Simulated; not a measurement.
# SiC (F-43m):H_C, thermodynamic levels from a 54-atom cell, part 2 of 2

Aim: at which Fermi levels does H_C in SiC (F-43m) change its charge? The model is a cell of 54 host atoms with 1 C taken out and 1 H put in.

Place-levels on r2SCAN runs: charge-transition levels and formation energies with image-charge correction and potential alignment at the atomic sites.

So far. Step 3 (place-levels, r2SCAN): Under r2SCAN the gap is 1.71 eV, (+4/+3) -0.02 (outside the gap) (with band filling), (+3/+1) 0.43, (+1/0) 1.62, (0/−1) 1.97 (outside the gap) (with band filling) eV.

### Step 3. place-levels, r2SCAN (continued)

Limit set by the element alone; other compounds of these elements are not counted. Chemical potentials from the elements' reference states: Si 0.00 eV, C -0.71 eV, H 0.00 eV. Formation energies (Si-rich), with the Fermi level at the valence top and at the conduction bottom (gap 1.71 eV):

```csv
charge,at valence top (eV),at conduction bottom (eV),correction included (eV)
+4,1.92,8.77,0.95
+3,1.90,7.03,1.33
+1,2.76,4.47,0.06
0,4.38,4.38,0.00
−1,6.35,4.64,-0.01
```

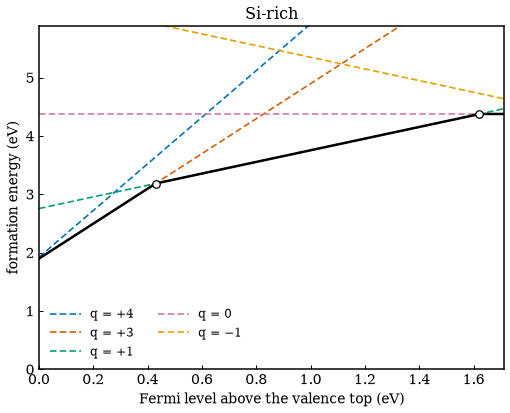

Formation energy against Fermi level; the thick line follows the lowest charge state and circles mark the transition levels.

### Step 4. Levels against the band edges, PBEsol

PBEsol on the same structure is run to see how far the result rests on the functional, though not on the errors that semilocal functionals share.

qm1.pbesol/input.yaml

```yaml
crystal:
  checkpoint: "../qm1.relax.run"
  host: checkpoint
total_charge: -1
basis:
  ecutwfc: 420
  xc_grid: 2
hamiltonian:
  xc: pbesol
kpoints:
  mp_grid: { grid: [2, 2, 2], shift: [0.5, 0.5, 0.5] }
scf:
  occupations: { method: fermi_dirac, width: 0.01 }
  max_iter: 80
output:
  forces: true
  eigenvalues: true
  charged_corrections:
    epsilon: 7.01
    static_epsilon: 10.34
    defect_position: [0.416667, 0.416667, 0.416667]
checkpoint:
  write: "../qm1.pbesol.run"
  compress: false
  write_wavefunctions: false
  write_every: 100000
```

Elapsed: 27 s, on 4 threads of Arm Neoverse V1, shared host; peak memory 1.9 GiB.

levels.pbesol.yaml

```yaml
host:
  run: host.pbesol.run
  levels_from: { run: edges.pbesol.run }
states: [qm1.pbesol.run, q0_M1.pbesol.run, qp1.pbesol.run, qp3.pbesol.run, qp4_M1.pbesol.run, qm1_M2.pbesol.run]
geometry_from:
  qm1.pbesol.run: qm1.relax.run
  q0_M1.pbesol.run: q0_M1.relax.run
  qp1.pbesol.run: qp1.relax.run
  qp3.pbesol.run: qp3.relax.run
  qp4_M1.pbesol.run: qp4_M1.relax.run
  qm1_M2.pbesol.run: qm1_M2.relax.run
  host.pbesol.run: host.relax.run
chemical_potentials:
  C:
    energy: -246.667945
    dataset: <sha256 of the dataset>
  H:
    energy: -15.609288
    dataset: "<sha256 of the dataset>"
```

Launch:

```sh
$ dft place-levels levels.pbesol.yaml -- --threads 4 --pin off --max-ram 7536MiB
```

Numbers of over 12 decimals in the logs are rounded to 6 here.

Output:

```text
(+4/+3) 0.000 eV above the valence edge (-1.306 eV without the band-filling correction), 1.243 eV under the conduction edge
(+3/+1) 0.258 eV above the valence edge, 0.985 eV under the conduction edge
(+1/0) 1.401 eV above the valence edge (+1.418 eV without the band-filling correction), in the conduction band; not on the lower envelope
[...]
formation energy of charge +4: +2.423 eV with the Fermi level at the valence edge
formation energy of charge +3: +2.423 eV with the Fermi level at the valence edge
formation energy of charge +1: +2.940 eV with the Fermi level at the valence edge
formation energy of charge 0: +4.341 eV with the Fermi level at the valence edge
formation energy of charge -1: +5.694 eV with the Fermi level at the valence edge
  edges by pbesol of host.levels_from (edges.pbesol.run), its mesh sampled to repeats of 33.89 Å (the valence edge +0.096 eV and the conduction edge -0.480 eV from those of the host's own run), gap 1.243 eV; the host is sampled to repeats of 18.48 Å
[... the lines on each state left out ...]
```

It took 0.41 s on 4 threads.

Under PBEsol the gap is 1.24 eV, (+4/+3) 0.00 (with band filling), (+3/+1) 0.26, (+1/0) 1.40 (outside the gap) (with band filling), (0/−1) 1.35 (outside the gap) (with band filling) eV; the stage before (r2SCAN) gave a gap of 1.71 eV and levels within 0.62 eV of these.

### Step 5. Side by side

Levels between neighbouring charges, in eV above each run's own valence top:

```csv
,gap (eV),(+4/+3),(+3/+1),(+1/0),(0/−1),CPU time a state at this stage (restarts are quicker than cold starts)
"r2SCAN, 2×2×2 shifted mesh",1.71,-0.02,0.43,1.62,1.97,2.5 min
"PBEsol on r2SCAN structures, 2×2×2 shifted mesh",1.24,0.00,0.26,1.40,1.35,2.6 min
```

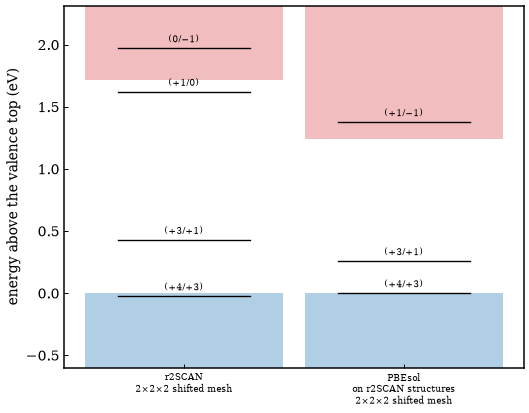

Levels between stable charges at each rung, each against its own band edges (shaded).

### Step 6. Outcome

| Property | Result |
| --- | --- |
| gap of the host | 1.71 eV (r2SCAN) |
| level (plus 4/plus 3) | 0.02 eV below the valence top (-1.34 eV above the valence top without the band-filling term) |
| level (plus 3/plus 1) | 0.43 eV above the valence top |
| level (plus 1/0) | 1.62 eV above the valence top |
| level (0/minus 1) | 1.97 eV above the valence top, past the conduction bottom (2.32 eV above the valence top without the band-filling term) |
| lowest of the charges placed, just above the valence top (0.02 eV) | +3 |
| lowest of the charges placed, just below the conduction bottom (0.02 eV) | 0 |
| lowest formation energy at mid-gap of the charges run, C-rich | 4.32 eV |
| lowest formation energy at mid-gap of the charges run, Si-rich | 3.61 eV |

Of the charges placed (−1, 0, +1, +3 and +4), the lowest changes at 0.43 eV (+3/+1) and 1.62 eV (+1/0) above the valence top, in a gap of 1.71 eV. (+3/+1) lies nearer to a band edge than the share of the finite-size correction in it (0.64 eV), and that correction holds for a localised charge alone. (+1/0) lies 0.09 eV from a band edge, less than the doubt on such levels. Charge +2 is missing from the list. States placed: +4 at 1 μB; +3 at 0 μB; +1 at 0 μB; 0 at 1 μB; −1 at 0 μB and 2 μB. Other spin states or structures, where not listed, weren't placed. The program finds carriers beyond a band edge of the host and adds a band-filling term at charge −1 (-0.35 eV) and +4 (-1.32 eV); steps to such a charge show no bound level, and a defect level inside a band would be read the same way. Corrections reach 2.3 eV, so the cell is small for these charges and their levels are rough. At charge −1, 0 and +1 the atom put in ends up to 1.0 Å from its starting place, so the name tells the start alone and the levels can join different sites. H is taken at its element; compounds, which aren't counted here, bound the chemical potentials and would shift these formation energies. Charge +2 was tried but is not among the states placed, since no run of it finished at this stage. The program doubts the alignment of potentials for at least one state, a sign that the cell is small. Limits: r2SCAN makes the gap too small and tends to spread out bound carriers.

Calculation against experiment:

| quantity | measured | PBEsol | r2SCAN |
| --- | --- | --- | --- |
| band gap (least gap of the host) (eV) | 2.4 | 1.24 (-1.16 eV) | 1.71 (-0.69 eV) |

Measured values from pmc:7200658 (2020).

How well it matches: For the band gap, of the levels listed nearest comes r2SCAN (-0.69 eV, a clear miss) and farthest PBEsol (-1.16 eV, a clear miss). Local and semilocal functionals usually give gaps below the measured ones. Zero-point and thermal motion shift the measured gap.

[Logs are printed without paths, hosts, clocks, repeated set-up lines and the standing remarks that a program may print on its own settings, such as how far it seeks lower states.]

[Hosts, paths, dates, database ids (printed as entryN), source tags and the programs' standing remarks are cut or masked in the printed files.]

[Where a table of states has a column of steps, it counts the stored structures, which are thinned; the runs took as many ionic steps or more.]

[A defect's name tells the site on which it was built; relaxed atoms can leave that site.]

[For some hosts the program warned that the k-mesh of the response run may be too coarse for force constants and the static dielectric constant; such warnings are not shown here.]
